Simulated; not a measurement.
## Electronic structure of LuSb in real space

```cif
data_structure
_symmetry_space_group_name_H-M 'P 1'
_symmetry_Int_Tables_number 1
_cell_length_a 6.0787
_cell_length_b 6.0787
_cell_length_c 6.0787
_cell_angle_alpha 90.000
_cell_angle_beta 90.000
_cell_angle_gamma 90.000
_cell_volume 224.61
loop_
_atom_site_label
_atom_site_type_symbol
_atom_site_fract_x
_atom_site_fract_y
_atom_site_fract_z
_atom_site_occupancy
Lu1 Lu 0.00000 0.00000 0.00000 1
Lu2 Lu 0.50000 0.50000 0.00000 1
Lu3 Lu 0.50000 0.00000 0.50000 1
Lu4 Lu 0.00000 0.50000 0.50000 1
Sb1 Sb 0.50000 0.00000 0.00000 1
Sb2 Sb 0.00000 0.50000 0.00000 1
Sb3 Sb 0.00000 0.00000 0.50000 1
Sb4 Sb 0.50000 0.50000 0.50000 1
```

Space group Fm-3m; a structure from a database of computed crystals, not necessarily the ambient phase.

Method: Kohn-Sham DFT of a periodic cell, PBE, built-in PAW.

In a PAW calculation such maps are meaningful between the atoms, not at the nuclei.

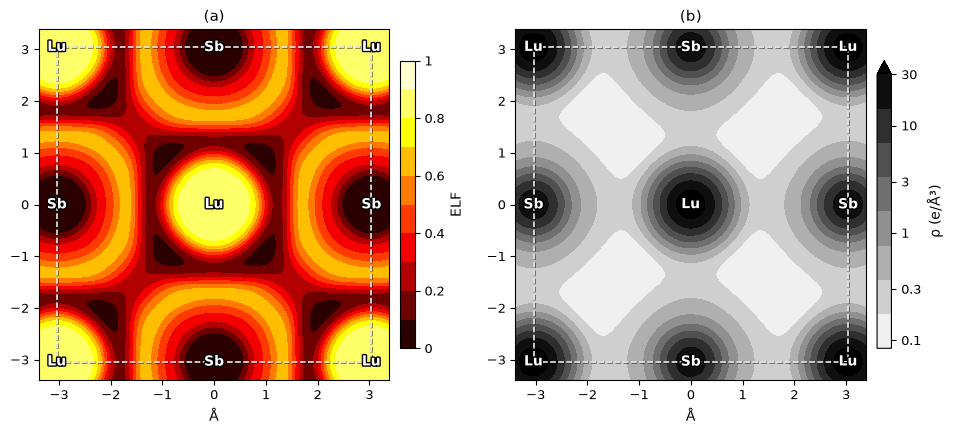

Figure 1. (a) ELF; (b) valence pseudo-density on the (010) plane of the conventional cell.

### Read the bonding off the picture.

The section cuts through Lu and Sb sites. Lu–Sb (3.04 Å): ρ at the midpoint is about 0.24 e/Å³; the ELF peaks at about 0.65 in the valence shell of Sb, 1.3 Å from its nucleus, and is about 0.45 at the midpoint. Between the atoms the lowest density in this plane is 0.08 e/Å³. The features right at Lu lie inside the PAW spheres, where the map follows smoothed inner orbitals and isn't to be read closely.

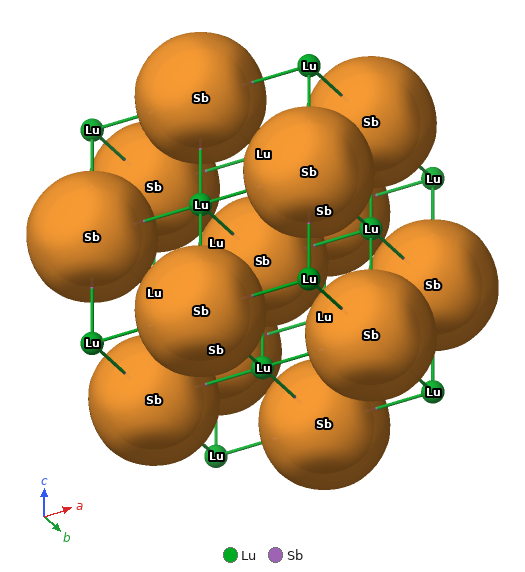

Figure 2. Isosurface of the electron localisation function at 0.55 (orange), seen at an oblique angle. Only the valence region is drawn (cores and ρ < 0.01 e/Å³ removed). Sticks mark near contacts.

### Identify the bonds, lone pairs and shells in this picture.

The ELF exceeds this value in four regions wrapped around Sb (the valence shell of each), counted in one cell of 8 atoms. Regions shared between cells count once.

The PBE single point behind this (2 atoms in its input) took 1.1 s of wall time on 2 threads of Intel Xeon 6975P-C (Granite Rapids), with a peak memory of 0.43 GiB. Launch command: `dft run input.yaml --threads 2 --pin off --max-ram 5632MiB --backend cpu --events-out ev --progress --plain --runs-dir out`. The host was shared, so the time is rough. The program was a development build.
